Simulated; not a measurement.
# Li3Al2: which structure is lowest, part 2 of 4

Which of 2 starting structures gives the lowest energy for Li3Al2? Each is relaxed alike.

DFT PBE, scalar-relativistic, plane waves, PAW.

**7. Coarse relaxation (candidate B)**

input.yaml

```yaml
crystal:
  lattice:
    - [3.8900220588, 0.0, 0.0]
    - [-1.9450110294, 3.3688579242, 0.0]
    - [0.0, 0.0, 6.0522424418]
  atoms:
    - { symbol: Li, position: [0.0, 0.0, 0.0] }
    - { symbol: Li, position: [0.3333333333, 0.6666666667, 0.645] }
    - { symbol: Li, position: [0.6666666667, 0.3333333333, 0.355] }
    - { symbol: Al, position: [0.3333333333, 0.6666666667, 0.245] }
    - { symbol: Al, position: [0.6666666667, 0.3333333333, 0.755] }
basis:
  ecutwfc: 420
kpoints:
  mp_grid: { grid: [6, 6, 4] }
hamiltonian:
  xc: pbe
scf:
  occupations: { method: gaussian, width: 0.1 }
  lower_state_search: "off"
output:
  forces: true
  stress: true
  eigenvalues: true
relax:
  adjacent_minimum: "off"
  f_tol: 0.04
  max_steps: 70
  cell: { stress_tol: 0.4 }
```

Command:

```sh
$ dft run input.yaml --threads 1 --pin off --max-ram 2560MiB --backend cpu --events-out ev --progress --plain --runs-dir out
```

Output:

```text
Warning: RAYON_NUM_THREADS=1 ignored (pool sized by the plan → 1); use --threads N
Engine: dft, x86_64-unknown-linux-gnu
Pseudopotentials: kind: paw
Pseudopotential: Li, paw, valence charge 3, recommended cutoff 420 eV (normal), Li.paw
Pseudopotential: Al, paw, valence charge 3, recommended cutoff 420 eV (normal), Al.paw
Functional definition: PBE
  parameter kappa = 0.804
  parameter beta = 0.06672455060314922
  exchange = pbe_x(kappa = kappa, mu = beta*pi^2/3)
  correlation = pbe_c(beta = beta)
Crystal: 5 atoms, lattice volume = 79.314 Å³
Basis set: ecut = 420 eV, 1533 PW (Γ), exchange–correlation on 54×54×90 points (8 copies of the dense FFT grid, shifted against one another)
Bands: 13, of which v1, the nominal top of the filled ones, is band 8 counted from 1 (7 counted from 0)
Symmetry: 12 space group operations
Space group: P-3m1 (ITA 164), of the structure as read, at distance tolerance 4.3e-5 Å
k-points: 24 of 144
Non-local potential: Li, projectors of the file, l = 0: 3, l = 1: 2, l = 2: 1
Non-local potential: Al, projectors of the file, l = 0: 2, l = 1: 2, l = 2: 1
PAW form: soft (Blöchl's): semilocal exchange-correlation on the pseudo side does not see the compensation charge
PAW one-centre angular grid: Li, 110 points (default); XC on 64 Gauss nodes
PAW one-centre angular grid: Al, 110 points (default); XC on 64 Gauss nodes
Initial density: superposition of atomic densities (neutral atoms: chi_scale 0, normalization atom), corrected by the library's trained network
Initial wavefunctions: pseudopotential atomic-orbital guess
Functional: x = pbe(κ = 0.804, μ = 0.2195149727645171), c = pbe(β = 0.06672455060314922)
SCF iter   1: F=—  HF=-1686.610541 eV  |F-HF|=—  |Δ(HF+E_count)|=         —  Δρ=1.98e-3  dr2=1.18e-2  ethr=1.77e-3  ⟨swp⟩=5.5  Hψ=1975  notcnv=0
preconditioner: auto → none  [metal: Δε(μ)=0.060 eV  Ē_g=6.018 eV  σ=0.100 eV  W_gap=0.33  n_scr=8 (ndim 8)  ℏωp=12.5 eV  f_vac=0.000  D(μ)=1.69/eV (n_scr^D=8)  sad-step TF]
SCF iter   2: F=—  HF=-1686.608898 eV  |F-HF|=—  |Δ(HF+E_count)|=   1.64e-3  Δρ=1.23e-3  dr2=4.57e-3  ethr=7.85e-5  ⟨swp⟩=1.0  Hψ=504  notcnv=0
SCF iter   3: F=—  HF=-1686.607966 eV  |F-HF|=—  |Δ(HF+E_count)|=   9.32e-4  Δρ=9.15e-5  dr2=1.05e-5  ethr=3.05e-5  ⟨swp⟩=1.9  Hψ=329  notcnv=0
SCF iter   4: F=—  HF=-1686.607939 eV  |F-HF|=—  |Δ(HF+E_count)|=   2.65e-5  Δρ=4.63e-5  dr2=1.07e-5  ethr=6.99e-8  ⟨swp⟩=2.0  Hψ=391  notcnv=0
iter 5 did not close the SCF: its close was put off for the readings that it lacked (scf_convergence_deferred on its scf_iter line)
SCF iter   5: F=-1686.607937 eV  HF=-1686.607937 eV  |F-HF|=4.54e-8  |Δ(HF+E_count)|=   2.41e-6  Δρ=6.48e-6  dr2=7.80e-8  ethr=6.99e-8  ⟨swp⟩=2.0  Hψ=334  notcnv=0
SCF iter   6: F=-1686.607937 eV  HF=-1686.607937 eV  |F-HF|=5.56e-10  |Δ(HF+E_count)|=   1.08e-8  Δρ=1.57e-6  dr2=2.45e-9  ethr=5.20e-10  ⟨swp⟩=5.2  Hψ=1448  notcnv=0
SCF 1 converged in 6 iterations: F = -1686.607937 eV  dr2 = 2.45e-9
relax step   1: F+E_penalty+E_count = -1686.60793699 eV  Δ(F+E_penalty+E_count) = +0.000e0 eV  max|allowed force component| = 1.954e0 eV/Å  Δτ_max = 0.0000 Å  P = +9.865 GPa  Ω = 79.314 Å³  (6 SCF iters, dr2 threshold 1.00e-7 eV, accepted)
Crystal: 5 atoms, lattice volume = 83.934 Å³
Basis set: ecut = 420 eV, 1639 PW (Γ), exchange–correlation on 54×54×90 points (8 copies of the dense FFT grid, shifted against one another)
Initial density: handed on by an earlier stage of this run
Initial wavefunctions: those handed on with the density
iter 1 solved again at ethr=9.46e-4 eV; its pass at ethr=3.10e-3 eV (dr2=1.42e-1 eV) is discarded
SCF iter   1: F=—  HF=-1687.686364 eV  |F-HF|=—  |Δ(HF+E_count)|=         —  Δρ=6.00e-3  dr2=1.42e-1  ethr=9.46e-4  ⟨swp⟩=1.0  Hψ=2384  notcnv=0
preconditioner: auto → none  [metal: Δε(μ)=0.007 eV  Ē_g=5.949 eV  σ=0.100 eV  W_gap=0.04  n_scr=8 (ndim 8)  ℏωp=12.2 eV  f_vac=0.000  D(μ)=1.87/eV (n_scr^D=8)]
SCF iter   2: F=—  HF=-1687.664251 eV  |F-HF|=—  |Δ(HF+E_count)|=   2.21e-2  Δρ=3.68e-3  dr2=4.76e-2  ethr=9.45e-4  ⟨swp⟩=2.2  Hψ=531  notcnv=0  defer=1
SCF iter   3: F=—  HF=-1687.653146 eV  |F-HF|=—  |Δ(HF+E_count)|=   1.11e-2  Δρ=1.64e-3  dr2=2.32e-3  ethr=3.18e-4  ⟨swp⟩=1.7  Hψ=398  notcnv=0  defer=2
SCF iter   4: F=—  HF=-1687.653009 eV  |F-HF|=—  |Δ(HF+E_count)|=   1.38e-4  Δρ=1.63e-4  dr2=4.84e-5  ethr=1.55e-5  ⟨swp⟩=2.1  Hψ=400  notcnv=0  defer=2
SCF iter   5: F=—  HF=-1687.652936 eV  |F-HF|=—  |Δ(HF+E_count)|=   7.32e-5  Δρ=3.99e-5  dr2=6.79e-6  ethr=3.22e-7  ⟨swp⟩=2.1  Hψ=373  notcnv=0  defer=2
SCF iter   6: F=-1687.652934 eV  HF=-1687.652934 eV  |F-HF|=1.65e-7  |Δ(HF+E_count)|=   1.66e-6  Δρ=7.07e-6  dr2=2.05e-7  ethr=3.33e-9  ⟨swp⟩=5.3  Hψ=1528  notcnv=0
SCF 2 converged in 6 iterations: F = -1687.652934 eV  dr2 = 2.05e-7
relax step   2: F+E_penalty+E_count = -1687.65293382 eV  Δ(F+E_penalty+E_count) = -1.045e0 eV  max|allowed force component| = 1.599e0 eV/Å  Δτ_max = 0.1948 Å  P = +5.403 GPa  Ω = 83.934 Å³  energy of the carried Pulay correction = -6.462e-4 eV  (6 SCF iters, dr2 threshold 5.00e-7 eV, accepted)
Crystal: 5 atoms, lattice volume = 86.507 Å³
Basis set: ecut = 420 eV, 1651 PW (Γ), exchange–correlation on 54×54×90 points (8 copies of the dense FFT grid, shifted against one another)
iter 1 solved again at ethr=6.98e-4 eV; its pass at ethr=3.10e-3 eV (dr2=1.05e-1 eV) is discarded
SCF iter   1: F=—  HF=-1688.441820 eV  |F-HF|=—  |Δ(HF+E_count)|=         —  Δρ=5.38e-3  dr2=1.05e-1  ethr=6.98e-4  ⟨swp⟩=1.0  Hψ=2372  notcnv=0
preconditioner: auto → none  [metal: Δε(μ)=0.062 eV  Ē_g=5.989 eV  σ=0.100 eV  W_gap=0.34  n_scr=8 (ndim 8)  ℏωp=12.0 eV  f_vac=0.000  D(μ)=1.99/eV (n_scr^D=8)]
SCF iter   2: F=—  HF=-1688.425173 eV  |F-HF|=—  |Δ(HF+E_count)|=   1.66e-2  Δρ=3.49e-3  dr2=4.58e-2  ethr=6.98e-4  ⟨swp⟩=2.0  Hψ=506  notcnv=0
SCF iter   3: F=—  HF=-1688.415622 eV  |F-HF|=—  |Δ(HF+E_count)|=   9.55e-3  Δρ=1.51e-3  dr2=2.75e-3  ethr=3.06e-4  ⟨swp⟩=1.5  Hψ=430  notcnv=0
SCF iter   4: F=—  HF=-1688.415398 eV  |F-HF|=—  |Δ(HF+E_count)|=   2.24e-4  Δρ=3.00e-4  dr2=9.65e-5  ethr=1.83e-5  ⟨swp⟩=1.8  Hψ=377  notcnv=0
SCF iter   5: F=—  HF=-1688.415299 eV  |F-HF|=—  |Δ(HF+E_count)|=   9.87e-5  Δρ=4.56e-5  dr2=4.15e-6  ethr=6.44e-7  ⟨swp⟩=2.0  Hψ=344  notcnv=0
SCF iter   6: F=-1688.415299 eV  HF=-1688.415299 eV  |F-HF|=1.15e-7  |Δ(HF+E_count)|=   1.15e-7  Δρ=8.67e-6  dr2=1.95e-7  ethr=3.33e-9  ⟨swp⟩=7.4  Hψ=1725  notcnv=0
SCF 3 converged in 6 iterations: F = -1688.415299 eV  dr2 = 1.95e-7
relax step   3: F+E_penalty+E_count = -1688.41529921 eV  Δ(F+E_penalty+E_count) = -7.624e-1 eV  max|allowed force component| = 1.446e0 eV/Å  Δτ_max = 0.1966 Å  P = +3.143 GPa  Ω = 86.507 Å³  energy of the carried Pulay correction = -9.906e-4 eV  (6 SCF iters, dr2 threshold 5.00e-7 eV, accepted)
Crystal: 5 atoms, lattice volume = 88.023 Å³
Basis set: ecut = 420 eV, 1669 PW (Γ), exchange–correlation on 54×54×90 points (8 copies of the dense FFT grid, shifted against one another)
iter 1 solved again at ethr=1.26e-3 eV; its pass at ethr=3.10e-3 eV (dr2=1.89e-1 eV) is discarded
SCF iter   1: F=—  HF=-1688.971113 eV  |F-HF|=—  |Δ(HF+E_count)|=         —  Δρ=6.47e-3  dr2=1.96e-1  ethr=1.26e-3  ⟨swp⟩=1.0  Hψ=2455  notcnv=0
preconditioner: auto → none  [metal: Δε(μ)=0.045 eV  Ē_g=6.116 eV  σ=0.100 eV  W_gap=0.25  n_scr=8 (ndim 8)  ℏωp=11.9 eV  f_vac=0.000  D(μ)=2.04/eV (n_scr^D=20)]
SCF iter   2: F=—  HF=-1688.960345 eV  |F-HF|=—  |Δ(HF+E_count)|=   1.08e-2  Δρ=5.31e-3  dr2=1.49e-1  ethr=1.26e-3  ⟨swp⟩=2.2  Hψ=522  notcnv=0
SCF iter   3: F=—  HF=-1688.928182 eV  |F-HF|=—  |Δ(HF+E_count)|=   3.22e-2  Δρ=1.34e-3  dr2=1.53e-3  ethr=9.91e-4  ⟨swp⟩=2.0  Hψ=566  notcnv=0  defer=26
SCF iter   4: F=—  HF=-1688.928253 eV  |F-HF|=—  |Δ(HF+E_count)|=   7.06e-5  Δρ=1.55e-4  dr2=2.24e-5  ethr=1.02e-5  ⟨swp⟩=2.2  Hψ=352  notcnv=0  defer=26
SCF iter   5: F=—  HF=-1688.928278 eV  |F-HF|=—  |Δ(HF+E_count)|=   2.49e-5  Δρ=2.24e-5  dr2=1.03e-6  ethr=1.49e-7  ⟨swp⟩=2.2  Hψ=399  notcnv=0  defer=26
SCF iter   6: F=-1688.928278 eV  HF=-1688.928278 eV  |F-HF|=1.38e-9  |Δ(HF+E_count)|=   1.48e-7  Δρ=3.10e-6  dr2=1.24e-8  ethr=3.33e-9  ⟨swp⟩=8.6  Hψ=1728  notcnv=0
SCF 4 converged in 6 iterations: F = -1688.928278 eV  dr2 = 1.24e-8
relax step   4: F+E_penalty+E_count = -1688.92827775 eV  Δ(F+E_penalty+E_count) = -5.130e-1 eV  max|allowed force component| = 9.070e-1 eV/Å  Δτ_max = 0.1956 Å  P = +2.506 GPa  Ω = 88.023 Å³  energy of the carried Pulay correction = -1.188e-3 eV  (6 SCF iters, dr2 threshold 5.00e-7 eV, accepted)
Crystal: 5 atoms, lattice volume = 91.471 Å³
Basis set: ecut = 420 eV, 1813 PW (Γ), exchange–correlation on 54×54×90 points (8 copies of the dense FFT grid, shifted against one another)
iter 1 solved again at ethr=4.45e-5 eV; its pass at ethr=3.10e-3 eV (dr2=6.68e-3 eV) is discarded
SCF iter   1: F=—  HF=-1689.241863 eV  |F-HF|=—  |Δ(HF+E_count)|=         —  Δρ=2.08e-3  dr2=6.78e-3  ethr=4.45e-5  ⟨swp⟩=1.9  Hψ=2620  notcnv=0
preconditioner: auto → Resta (q_TF=auto, 2.018 Å⁻¹)  ε∞=4.7  [insulator: Δε(μ)=0.123 eV  Ē_g=6.069 eV  σ=0.100 eV  W_gap=0.57  n_scr=20 (ndim 8)  ℏωp=11.6 eV  f_vac=0.000  D(μ)=1.04/eV (n_scr^D=2)  ε∞_Penn≈4.7]
SCF iter   2: F=—  HF=-1689.240521 eV  |F-HF|=—  |Δ(HF+E_count)|=   1.34e-3  Δρ=1.23e-3  dr2=2.41e-3  ethr=4.45e-5  ⟨swp⟩=1.0  Hψ=312  notcnv=0
SCF iter   3: F=—  HF=-1689.240002 eV  |F-HF|=—  |Δ(HF+E_count)|=   5.18e-4  Δρ=1.22e-4  dr2=1.83e-5  ethr=1.61e-5  ⟨swp⟩=2.1  Hψ=413  notcnv=0
SCF iter   4: F=—  HF=-1689.240148 eV  |F-HF|=—  |Δ(HF+E_count)|=   1.45e-4  Δρ=3.19e-5  dr2=1.80e-6  ethr=1.22e-7  ⟨swp⟩=2.7  Hψ=475  notcnv=0
SCF iter   5: F=-1689.240148 eV  HF=-1689.240148 eV  |F-HF|=3.55e-8  |Δ(HF+E_count)|=   1.85e-7  Δρ=7.20e-6  dr2=8.80e-8  ethr=3.33e-9  ⟨swp⟩=7.0  Hψ=1732  notcnv=0
SCF 5 converged in 5 iterations: F = -1689.240148 eV  dr2 = 8.80e-8
relax step   5: F+E_penalty+E_count = -1689.24014793 eV  Δ(F+E_penalty+E_count) = -3.119e-1 eV  max|allowed force component| = 5.525e-1 eV/Å  Δτ_max = 0.0706 Å  P = +0.930 GPa  Ω = 91.471 Å³  energy of the carried Pulay correction = -1.626e-3 eV  (5 SCF iters, dr2 threshold 5.00e-7 eV, accepted)
Crystal: 5 atoms, lattice volume = 92.465 Å³
Basis set: ecut = 420 eV, 1825 PW (Γ), exchange–correlation on 54×54×90 points (8 copies of the dense FFT grid, shifted against one another)
iter 1 solved again at ethr=6.42e-5 eV; its pass at ethr=3.10e-3 eV (dr2=9.64e-3 eV) is discarded
SCF iter   1: F=—  HF=-1689.329528 eV  |F-HF|=—  |Δ(HF+E_count)|=         —  Δρ=2.27e-3  dr2=1.03e-2  ethr=6.42e-5  ⟨swp⟩=2.0  Hψ=2547  notcnv=0
preconditioner: auto → Kerker (q_TF=auto, 2.015 Å⁻¹)  [metal: Δε(μ)=0.025 eV  Ē_g=6.107 eV  σ=0.100 eV  W_gap=0.14  n_scr=20 (ndim 8)  ℏωp=11.6 eV  f_vac=0.000  D(μ)=1.65/eV (n_scr^D=8)]
SCF iter   2: F=—  HF=-1689.328072 eV  |F-HF|=—  |Δ(HF+E_count)|=   1.46e-3  Δρ=1.40e-3  dr2=4.17e-3  ethr=6.42e-5  ⟨swp⟩=1.0  Hψ=312  notcnv=0
SCF iter   3: F=—  HF=-1689.327230 eV  |F-HF|=—  |Δ(HF+E_count)|=   8.42e-4  Δρ=1.45e-4  dr2=3.76e-5  ethr=2.78e-5  ⟨swp⟩=2.1  Hψ=373  notcnv=0
SCF iter   4: F=—  HF=-1689.327376 eV  |F-HF|=—  |Δ(HF+E_count)|=   1.47e-4  Δρ=4.37e-5  dr2=3.72e-6  ethr=2.50e-7  ⟨swp⟩=2.5  Hψ=441  notcnv=0
SCF iter   5: F=-1689.327376 eV  HF=-1689.327376 eV  |F-HF|=4.37e-8  |Δ(HF+E_count)|=   8.12e-8  Δρ=1.25e-5  dr2=2.61e-7  ethr=3.33e-9  ⟨swp⟩=7.4  Hψ=1839  notcnv=0
SCF 6 converged in 5 iterations: F = -1689.327376 eV  dr2 = 2.61e-7
relax step   6: F+E_penalty+E_count = -1689.32737634 eV  Δ(F+E_penalty+E_count) = -8.723e-2 eV  max|allowed force component| = 9.818e-2 eV/Å  Δτ_max = 0.1308 Å  P = +0.916 GPa  Ω = 92.465 Å³  energy of the carried Pulay correction = -1.749e-3 eV  (5 SCF iters, dr2 threshold 5.00e-7 eV, accepted)
Crystal: 5 atoms, lattice volume = 95.749 Å³
Basis set: ecut = 420 eV, 1873 PW (Γ), exchange–correlation on 54×54×90 points (8 copies of the dense FFT grid, shifted against one another)
iter 1 solved again at ethr=1.31e-5 eV; its pass at ethr=3.10e-3 eV (dr2=1.96e-3 eV) is discarded
SCF iter   1: F=—  HF=-1689.338786 eV  |F-HF|=—  |Δ(HF+E_count)|=         —  Δρ=9.74e-4  dr2=2.00e-3  ethr=1.31e-5  ⟨swp⟩=2.0  Hψ=2622  notcnv=0
preconditioner: auto → Kerker (q_TF=auto, 2.003 Å⁻¹)  [metal: Δε(μ)=0.015 eV  Ē_g=5.991 eV  σ=0.100 eV  W_gap=0.09  n_scr=20 (ndim 8)  ℏωp=11.4 eV  f_vac=0.000  D(μ)=1.67/eV (n_scr^D=8)]
SCF iter   2: F=—  HF=-1689.338246 eV  |F-HF|=—  |Δ(HF+E_count)|=   5.40e-4  Δρ=6.20e-4  dr2=8.30e-4  ethr=1.31e-5  ⟨swp⟩=1.0  Hψ=312  notcnv=0
SCF iter   3: F=—  HF=-1689.337998 eV  |F-HF|=—  |Δ(HF+E_count)|=   2.48e-4  Δρ=1.02e-4  dr2=2.22e-5  ethr=5.53e-6  ⟨swp⟩=2.0  Hψ=409  notcnv=0
SCF iter   4: F=—  HF=-1689.338156 eV  |F-HF|=—  |Δ(HF+E_count)|=   1.58e-4  Δρ=4.31e-5  dr2=5.63e-6  ethr=1.48e-7  ⟨swp⟩=2.4  Hψ=479  notcnv=0
SCF iter   5: F=-1689.338156 eV  HF=-1689.338156 eV  |F-HF|=8.55e-9  |Δ(HF+E_count)|=   4.69e-7  Δρ=1.11e-5  dr2=3.75e-7  ethr=3.33e-9  ⟨swp⟩=5.3  Hψ=1789  notcnv=0
SCF 7 converged in 5 iterations: F = -1689.338156 eV  dr2 = 3.75e-7
relax step   7: F+E_penalty+E_count = -1689.33815628 eV  Δ(F+E_penalty+E_count) = -1.078e-2 eV  max|allowed force component| = 1.462e-2 eV/Å  Δτ_max = 0.0378 Å  P = -0.171 GPa  Ω = 95.749 Å³  energy of the carried Pulay correction = -2.145e-3 eV  (5 SCF iters, dr2 threshold 5.00e-7 eV, accepted)
Basis set: ecut = 420 eV, 1873 PW (Γ), exchange–correlation on 60×60×80 points (8 copies of the dense FFT grid, shifted against one another)
Initial wavefunctions: pseudopotential atomic-orbital guess (no wavefunctions were taken with the density)
iter 1 solved again at ethr=1.56e-7 eV; its pass at ethr=3.10e-3 eV (dr2=2.35e-5 eV) is discarded
SCF iter   1: F=—  HF=-1689.350819 eV  |F-HF|=—  |Δ(HF+E_count)|=         —  Δρ=6.40e-4  dr2=2.18e-5  ethr=1.56e-7  ⟨swp⟩=2.5  Hψ=2799  notcnv=0
preconditioner: auto → Kerker (q_TF=auto, 2.003 Å⁻¹)  [metal: Δε(μ)=0.004 eV  Ē_g=5.992 eV  σ=0.100 eV  W_gap=0.02  n_scr=20 (ndim 8)  ℏωp=11.4 eV  f_vac=0.000  D(μ)=1.65/eV (n_scr^D=8)]
SCF iter   2: F=—  HF=-1689.353147 eV  |F-HF|=—  |Δ(HF+E_count)|=   2.33e-3  Δρ=3.26e-4  dr2=5.24e-6  ethr=1.45e-7  ⟨swp⟩=2.0  Hψ=489  notcnv=0
SCF iter   3: F=—  HF=-1689.353928 eV  |F-HF|=—  |Δ(HF+E_count)|=   7.82e-4  Δρ=2.01e-5  dr2=2.04e-7  ethr=3.49e-8  ⟨swp⟩=2.0  Hψ=490  notcnv=0
SCF iter   4: F=—  HF=-1689.353931 eV  |F-HF|=—  |Δ(HF+E_count)|=   2.18e-6  Δρ=4.43e-6  dr2=3.69e-8  ethr=1.36e-9  ⟨swp⟩=2.0  Hψ=417  notcnv=0
SCF iter   5: F=—  HF=-1689.353931 eV  |F-HF|=—  |Δ(HF+E_count)|=   3.59e-8  Δρ=1.53e-6  dr2=8.28e-9  ethr=2.46e-10  ⟨swp⟩=1.0  Hψ=313  notcnv=0
SCF iter   6: F=-1689.353931 eV  HF=-1689.353931 eV  |F-HF|=5.28e-10  |Δ(HF+E_count)|=  5.63e-10  Δρ=6.21e-7  dr2=1.58e-9  ethr=2.13e-11  ⟨swp⟩=4.1  Hψ=874  notcnv=0
SCF 8 converged in 6 iterations: F = -1689.353931 eV  dr2 = 1.58e-9
relax step   8: F+E_penalty+E_count = -1689.35393058 eV  Δ(F+E_penalty+E_count) = -1.577e-2 eV  max|allowed force component| = 1.608e-2 eV/Å  Δτ_max = 0.0000 Å  P = -0.003 GPa  Ω = 95.749 Å³  stress off target by 1.12e-1 GPa  SCF on the basis re-selected at this cell (its energy is not comparable with the rows above)  (6 SCF iters)
basis re-selected at this cell: Δ(F+E_penalty+E_count) = -1.577e-2 eV, ΔP = +0.168 GPa vs the last step (what re-selecting the basis moved, of the pressure what is left beyond the Pulay correction that the steps carried, after the strain that the cell walked since its last selection, with what the two solves' SCF thresholds leave and, on support functions, any second-order correction that the steps lacked; it is no measure of the basis error at this ecutwfc). The dense FFT grid was sized anew with the basis: this SCF ran on 30×30×40 points, the steps before it on 27×27×45, so part of this shift can come from that change (see relax.cell in the input reference). This SCF's stress stands 1.12e-1 GPa from its target on what of the cell is left free (relax.cell.stress_tol is 4.00e-1 GPa) and its largest allowed force component is 1.61e-2 eV/Å (relax.f_tol is 4.00e-2 eV/Å): within both
SCF converged after 6 iterations
Free energy (F): -1689.353931 eV
Harris-Foulkes:  -1689.353931 eV  (|F-HF|=5.28e-10)
Internal energy: -1689.345671 eV  (E = F + TS)
E sigma→0 (E₀):  -1689.349801 eV
Entropy (-TS):   -0.008259 eV (-1.652 meV/atom)
Fermi energy:    2.734916 eV
--- Per-component energies (eV) ---
  E_band       = -259.577111
  E_kinetic    = 107.487400
  E_local      = -407.887147  (includes V_loc(G=0)·N_el)
  E_nonlocal   = -78.002682
  E_hartree    = 130.090464
  E_xc         = -108.844742
  E_vxc        = -95.683699  (∫ρ·V_xc dr)
  E_paw        = -998.042431  (= ΣΔE_a)
  E_vpaw       = -45.672168  (= ΣTr[D̂ρ^β])
  E_aug_tail   = 0.000044  (compensation charges beyond the density's cutoff)
  E_ewald      = -334.146578
  E_smearing   = -0.008259  (= −TS)
  E_closure    = 0.000000  (closes the sum)
  Σ components = -1689.353931   (vs F -1689.353931, Δ=0.00e0)
--- Forces (eV/Å), atoms counted from 1 ---
  atom   1  Li    -0.00000000     0.00000000     0.00000000
  atom   2  Li    -0.00000000    -0.00000000     0.00827233
  atom   3  Li     0.00000000     0.00000000    -0.00827233
  atom   4  Al     0.00000000    -0.00000000     0.01607941
  atom   5  Al    -0.00000000     0.00000000    -0.01607941
  max |Σ_I F_I| component: 5.78e-19 eV/Å
--- Stress (GPa, compression-positive) ---
        0.051582      -0.000000       0.000000
       -0.000000       0.051582       0.000000
        0.000000       0.000000      -0.111621
  P = ⅓ Tr σ = -0.0028 GPa (-0.028 kbar)
--- Band table (eV; the first three rows and the last of 24) ---
  k-point 0: bands = ["-43.3071", "-43.2929", "-43.0116", "-4.4397", "0.2888", "1.7797", "3.4635", "3.4635", "4.5602", "4.5602", "5.3363", "8.8256", "8.8256"]
  k-point 1: bands = ["-43.3071", "-43.2929", "-43.0116", "-4.3681", "-0.5603", "3.2415", "3.5981", "3.5981", "4.6444", "4.6444", "5.2885", "7.2843", "7.2843"]
  k-point 2: bands = ["-43.3071", "-43.2929", "-43.0116", "-4.2879", "-1.0568", "3.7637", "3.7637", "4.7356", "4.7356", "5.0099", "5.3042", "6.5885", "6.5885"]
  k-point 23: bands = ["-43.2999", "-43.2999", "-43.0114", "-2.0563", "-2.0563", "0.7276", "1.7013", "1.7013", "2.4629", "7.9188", "7.9188", "8.5937", "8.5937"]
--- Relaxed structure (7 steps of the walk, 7 accepted, 1 SCFs on fresh bases) ---
  F+E_penalty+E_count = -1689.35393058 eV   max|allowed force component| = 1.608e-2 eV/Å   (the final SCF, on the basis selected at the relaxed cell)
  cell:  # Å, volume = 95.7487 Å³
    - [4.448005469870053, -1.1624767219708445e-34, 4.649906887883378e-34]
    - [-2.2240027349350266, 3.8520857330796043, -7.883676575658734e-33]
    - [0.0, -1.4830724595740384e-32, 5.58819739469761]
  atoms:
    - { symbol: Li, position: [-8.260425094161088e-34, 1.143372613342746e-35, 0.0] }
    - { symbol: Li, position: [0.3333333333333333, 0.6666666666666666, 0.6278172012751795] }
    - { symbol: Li, position: [0.6666666666666666, 0.3333333333333333, 0.37218279872482063] }
    - { symbol: Al, position: [0.3333333333333333, 0.6666666666666666, 0.1084809514178581] }
    - { symbol: Al, position: [0.6666666666666666, 0.3333333333333333, 0.8915190485821419] }
```

It took 8.5 s on 1 thread of Intel Xeon 6975P-C (Granite Rapids), shared host; peak memory 0.37 GiB.

Step by step:

| step | energy from step 1 (eV/cell) | largest force component (eV/Å) | pressure (GPa) | volume (Å³) |
| --- | --- | --- | --- | --- |
| 1 | 0.0000 | 1.9537 | 9.86 | 79.31 |
| 2 | -1.0450 | 1.5989 | 5.40 | 83.93 |
| 3 | -1.8074 | 1.4458 | 3.14 | 86.51 |
| 4 | -2.3203 | 0.9070 | 2.51 | 88.02 |
| 5 | -2.6322 | 0.5525 | 0.93 | 91.47 |
| 6 | -2.7194 | 0.0982 | 0.92 | 92.46 |
| 7 | -2.7302 | 0.0146 | -0.17 | 95.75 |
| 8 | -2.7460 | 0.0161 | 0.00 | 95.75 |

Step 1 is the start. Step 8 repeats the geometry before it on a plane-wave basis chosen anew for that cell, so its energy need not be comparable with the rows above.

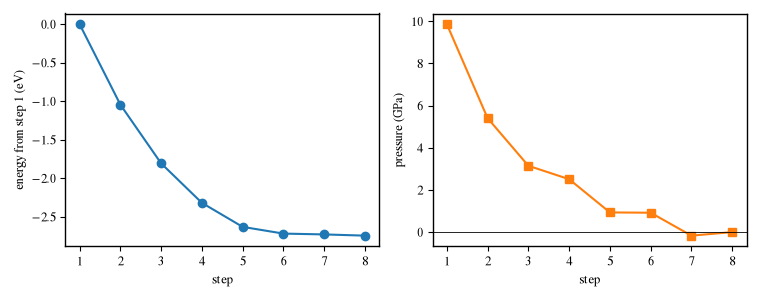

Energy and pressure along the relaxation.

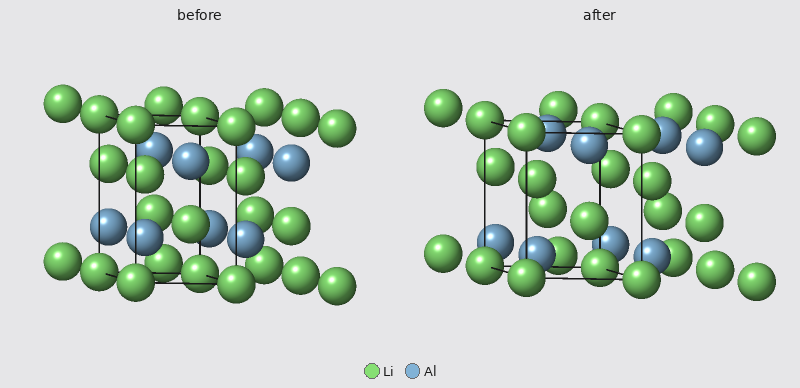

Before and after, at one scale.

|  | before | after | change |
| --- | --- | --- | --- |
| a (Å) | 3.890 | 4.448 | +14.3 % |
| b (Å) | 3.890 | 4.448 | +14.3 % |
| c (Å) | 6.052 | 5.588 | -7.7 % |
| volume (Å³/atom) | 15.86 | 19.15 | +20.7 % |
| shortest distance (Å) | 2.343 | 2.639 | +12.6 % |
| space group (0.01 Å) | P-3m1 | P-3m1 | same |

Forces and stress were held to the start's 12 operations: a distortion of lower symmetry was not tested.

(Continued in part 3 of 4.)
